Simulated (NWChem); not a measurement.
# CH2Cl2 (dichloromethane): B3LYP/aug-cc-pVDZ

Aim: the vertical ionisation energy of CH2Cl2 (dichloromethane) at B3LYP/aug-cc-pVDZ, from 2 runs. 

The results are computed with NWChem 7.3.0.

**The experiment to reproduce.**

NIST CCCBDB quotes, for the gas: dipole moment 1.6 D.

The runs below are set against these values where they give the same quantity.

## 1. The molecule

CH2Cl2 has 5 atoms, charge 0, and is taken as a singlet. As SMILES, `ClCCl`. The shape is that of a PBE0-D4/def2-TZVP optimisation.

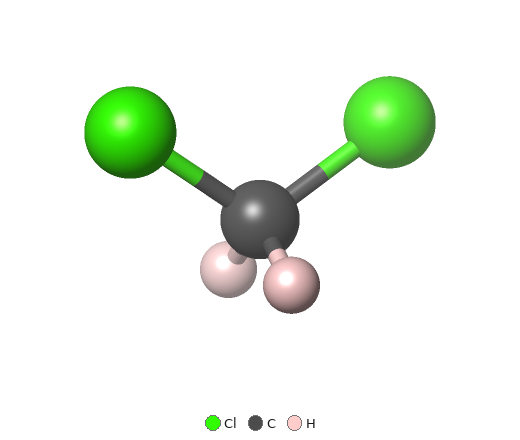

Viewed from a chosen angle; chlorine green, carbon dark grey, hydrogen pink.

## 2. Energy and forces at B3LYP/aug-cc-pVDZ

test.nw reads:

```
echo
start test
title "CH2Cl2"
memory stack 880 mb heap 220 mb global 1100 mb
geometry units angstroms noautosym nocenter noautoz
  Cl       1.630750      -0.338670       0.265360
  C       -0.101090      -0.082670       0.062890
  Cl      -0.474220       1.284450      -0.984760
  H       -0.525010      -0.976700      -0.384090
  H       -0.530410       0.113600       1.040610
end
basis spherical bse
  * library aug-cc-pVDZ
end
dft
  xc b3lyp
  mult 1
  grid fine
  convergence energy 1e-08
  iterations 100
  mulliken
end
task dft gradient
```

Run with:

```
$ nwchem test.nw > test.out
```

The program printed, cut to the lines that bear on the results:

```text
[...]
          Wavefunction type:  closed shell.
          No. of atoms     :     5
          No. of electrons :    42
[...]
          Charge           :     0
          Spin multiplicity:     1
[...]
          AO basis - number of functions:    95
[...]
              XC Information
              --------------
                         B3LYP Method XC Potential
                     Hartree-Fock (Exact) Exchange  0.200
                        Slater Exchange Functional  0.800 local
                    Becke 1988 Exchange Functional  0.720 non-local
              Lee-Yang-Parr Correlation Functional  0.810
                  VWN I RPA Correlation Functional  0.190 local
[...]
 d= 0,ls=0.0,diis     1   -959.6808461862 -1.09D+03  1.44D-02  6.06D-01     5.5
[...]
 d= 0,ls=0.0,diis     8   -959.7494124404  6.52D-10  1.38D-06  3.70D-08    31.5
         Total DFT energy =     -959.749412440393
      One electron energy =    -1591.308998193260
           Coulomb energy =      559.411106698994
    Exchange-Corr. energy =      -62.691742555376
 Nuclear repulsion energy =      134.840221609248
[...]
      Total Density - Mulliken Population Analysis
     ---------------------------------------------
    Atom       Charge   Shell Charges
 -----------   ------   -------------------------------------------------------
    1 Cl  17    17.00   2.00  2.05  0.96  0.95  0.03  6.00  3.09  1.80  0.07  0.04  0.01
    2 C    6     5.90   2.02  0.68  0.48  0.06  2.02  0.54 -0.03  0.09  0.04
    3 Cl  17    17.00   2.00  2.05  0.96  0.95  0.03  6.00  3.09  1.80  0.07  0.04  0.01
    4 H    1     1.05   0.77  0.29  0.01  0.03 -0.05
    5 H    1     1.05   0.77  0.29  0.01  0.03 -0.05
[...]
  wavefunction    = closed shell
                         DFT ENERGY GRADIENTS
    atom               coordinates                        gradient
                 x          y          z           x          y          z
   1 Cl      3.081671  -0.639994   0.501458   -0.014272   0.002567  -0.002019
   2 C      -0.191032  -0.156224   0.118845    0.007119   0.005823  -0.004424
   3 Cl     -0.896146   2.427259  -1.860927    0.003650  -0.011252   0.008624
   4 H      -0.992125  -1.845695  -0.725825    0.001739   0.003762   0.001957
   5 H      -1.002330   0.214673   1.966468    0.001763  -0.000900  -0.004138
[...]
```

It took 46 s on 1 thread of Intel Xeon at 2.60GHz (Ice Lake), shared host; peak memory 0.12 GiB.

## 3. The doublet cation: a single-point energy at UB3LYP/aug-cc-pVDZ

ch2cl2.xyz reads:

```xyz
5
CH2Cl2
Cl     1.630750    -0.338670     0.265360
C     -0.101090    -0.082670     0.062890
Cl    -0.474220     1.284450    -0.984760
H     -0.525010    -0.976700    -0.384090
H     -0.530410     0.113600     1.040610
```

ch2cl2.nw reads:

```
start ch2cl2
title "CH2Cl2"
memory total 2200 mb
charge 1
geometry units angstrom noautosym nocenter noautoz
load ch2cl2.xyz
end
basis spherical bse
* library aug-cc-pVDZ
end
dft
xc b3lyp
mult 2
grid fine
convergence energy 1e-08
iterations 100
mulliken
print medium
end
task dft
```

Run with:

```
$ nwchem ch2cl2.nw > ch2cl2.out
```

The program printed, cut to the lines that bear on the results:

```text
[...]
          Wavefunction type:  spin polarized.
          No. of atoms     :     5
          No. of electrons :    41
[...]
          Charge           :     1
          Spin multiplicity:     2
[...]
          AO basis - number of functions:    95
[...]
              XC Information
              --------------
                         B3LYP Method XC Potential
                     Hartree-Fock (Exact) Exchange  0.200
                        Slater Exchange Functional  0.800 local
                    Becke 1988 Exchange Functional  0.720 non-local
              Lee-Yang-Parr Correlation Functional  0.810
                  VWN I RPA Correlation Functional  0.190 local
[...]
 d= 0,ls=0.0,diis     1   -959.1600591769 -1.09D+03  1.07D-02  4.18D-01     6.1
[...]
 d= 0,ls=0.0,diis    12   -959.3427580317 -5.00D-09  1.03D-07  9.94D-11    55.0
[...]
         Total DFT energy =     -959.342758031663
      One electron energy =    -1579.869044854546
           Coulomb energy =      548.009322907125
    Exchange-Corr. energy =      -62.323257693489
 Nuclear repulsion energy =      134.840221609248
[...]
      Total Density - Mulliken Population Analysis
     ---------------------------------------------
    Atom       Charge   Shell Charges
 -----------   ------   -------------------------------------------------------
    1 Cl  17    16.60   2.00  2.05  0.99  0.96 -0.00  6.00  3.01  1.54 -0.00  0.04  0.01
    2 C    6     6.00   2.02  0.70  0.50  0.08  2.01  0.59 -0.01  0.08  0.03
    3 Cl  17    16.60   2.00  2.05  0.99  0.96 -0.00  6.00  3.01  1.54 -0.00  0.04  0.01
    4 H    1     0.91   0.72  0.20  0.01  0.03 -0.05
    5 H    1     0.91   0.72  0.20  0.01  0.03 -0.05
[...]
      <S2> =      0.7523 (Exact =     0.7500)
[...]
```

Run time: 56 s. Hardware: 1 thread of Intel Xeon at 2.60GHz (Ice Lake), shared host; peak memory 0.12 GiB.

## 4. What came out

Level: B3LYP/aug-cc-pVDZ.

| quantity | value |
| --- | --- |
| singlet CH2Cl2: total energy | -959.74941 Eh |
| singlet CH2Cl2: dipole moment | 1.67 D |
| singlet CH2Cl2: HOMO energy | -8.51 eV |
| singlet CH2Cl2: LUMO energy | -0.70 eV |
| singlet CH2Cl2: HOMO–LUMO gap | 7.81 eV |
| singlet CH2Cl2: largest force on an atom | 0.753 eV/Å |
| doublet cation: total energy | -959.34276 Eh |
| doublet cation: HOMO energy (highest over α and β) | -15.35 eV |
| doublet cation: LUMO energy (lowest over α and β) | -13.66 eV |
| doublet cation: ⟨S²⟩ | 0.752 |
| vertical ionisation energy (to the doublet cation) | 11.066 eV |

What this shows: The vertical ionisation energy comes to 11.07 eV (1068 kJ/mol). The largest force (singlet CH2Cl2) is 0.75 eV/Å: the shape isn't a stationary point for this species at this level. −ε(HOMO) before ionisation, 8.51 eV, is 2.56 eV below this ionisation energy. Mulliken charges (singlet CH2Cl2) run from -0.05 on H4 to +0.10 on C2; in a basis this large or diffuse they mean little. At B3LYP/aug-cc-pVDZ: Experiment gives 1.60 D for the dipole moment (NIST CCCBDB), so the computed value is 0.07 D (4 %) too high.
